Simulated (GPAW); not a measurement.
# Energy loss in SnSe₂ at growing momentum

SnSe₂, trigonal, space group P3̄m1 (No. 164); a = 3.811 Å and c = 6.136 Å. GPAW computed the loss function with PBE in the random-phase approximation, with local fields, on 10 × 10 × 5 k-points and with Lorentzian lines of 0.40 eV full width. Each curve belongs to one momentum that the fast electron hands over, and is widened by a Gaussian of 0.8 eV, much as a spectrometer would do.

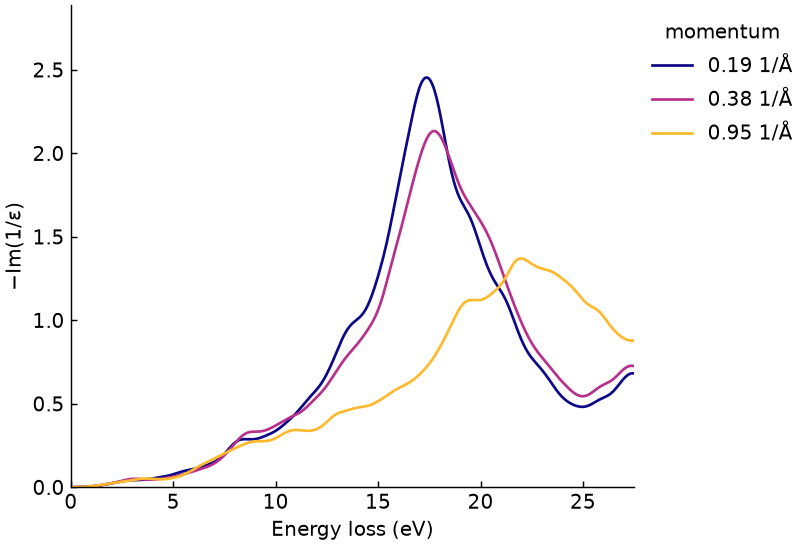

| momentum (1/Å) | highest point (eV) | its height |
| --- | --- | --- |
| 0.19 | 17.4 | 2.45 |
| 0.38 | 17.8 | 2.13 |
| 0.95 | 22.0 | 1.37 |

The highest point moves up with momentum, from 17.4 to 22.0 eV. Such a step can come from weight that passes from one maximum to another, rather than from one excitation that shifts. All momenta lie at a right angle to the main axis.

Small ripples in the curves can come from the mesh.

Wall times in the study that this comes from, which may hold more runs than are used here (GPAW, PBE, SnSe2, 3 atoms, cutoff 500 eV), all on 1 thread of Arm Neoverse V1, shared host:

| run | k-mesh | local-field cutoff | wall time |
| --- | --- | --- | --- |
| SCF | 7×7×4 | – | 13 s |
| states at fixed density | 10×10×5 | – | 2.1 min |
| loss spectrum | 10×10×5 | 60 eV | 70 s |

Each time is that of one step. Some steps read the files of earlier runs, which need not all be listed here.
